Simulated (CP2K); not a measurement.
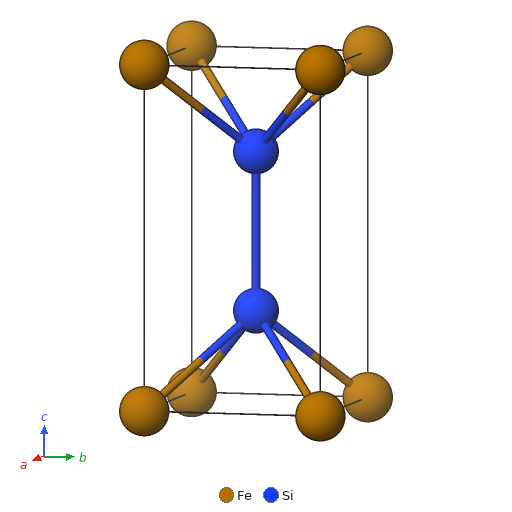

System: FeSi₂, space group P4/mmm (No. 123). The picture shows the conventional cell.

Starting cell:
```
CELL_PARAMETERS angstrom
2.68400 0.00000 0.00000
0.00000 2.68400 0.00000
0.00000 0.00000 5.12800
ATOMIC_POSITIONS crystal
Fe 0.00000 0.00000 0.00000
Si 0.50000 0.50000 0.73000
Si 0.50000 0.50000 0.27000
```

Calculation (CP2K 2026.2): DFT in Gaussian orbitals with a plane-wave density, collinear spins; energies at scaled volumes of the given cell, shape and fractions fixed, counted from the fit's minimum, third-order Birch-Murnaghan fit. Level: PBEsol, collinear spin.

| setting | value |
| --- | --- |
| k mesh | 10×10×5 |
| occupations | Fermi–Dirac |
| smearing width | 0.05 eV |
| potentials | GTH PBE with UZH TZVP basis |
| density cutoff | 6803 eV |
| program settings | ngrids 5, basis sets Fe TZVP-MOLOPT-PBE-GTH-q16, basis sets Si TZVP-MOLOPT-PBE-GTH-q4, cutoff ry 500 Ry, rel cutoff ry 60 Ry |

Predict the energy and pressure against volume. The volume takes the values 11.57, 11.82, 12.07, 12.31, 12.56, 12.81, 13.05 Å³/atom.

A third-order Birch–Murnaghan fit gives V0 = 12.33 Å³/atom, B0 = 198 GPa and B′ = 5.3. The energy is 33.02 meV/atom at volume 11.57 Å³/atom and 23.00 meV/atom at 13.05 Å³/atom; the lowest computed point is at volume 12.31 Å³/atom (0.14 meV/atom). The pressure falls from 14.76 GPa at volume 11.57 Å³/atom to −9.76 GPa at 13.05 Å³/atom, and changes sign near 12.34 Å³/atom.

```tsv
volume (Å³/atom)	energy (meV/atom)	pressure (GPa)
11.57	33.02	14.76
11.82	14.47	9.47
12.07	3.62	4.73
12.31	0.14	0.45
12.56	2.44	-3.37
12.81	10.28	-6.74
13.05	23.00	-9.76
```

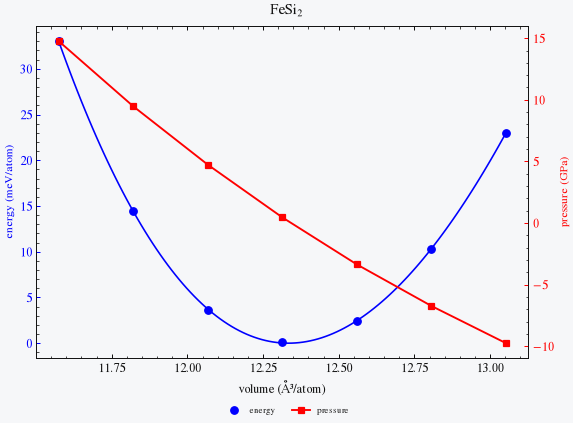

Limits of the calculation: shape and atomic fractions are frozen while scaling, which makes layered, chain and framework solids too stiff.

Run time: the PBEsol equation of state behind this (3 atoms in its input) took 17 min of wall time on one thread of Arm Neoverse V1. The host was shared with other jobs, which can slow a run.
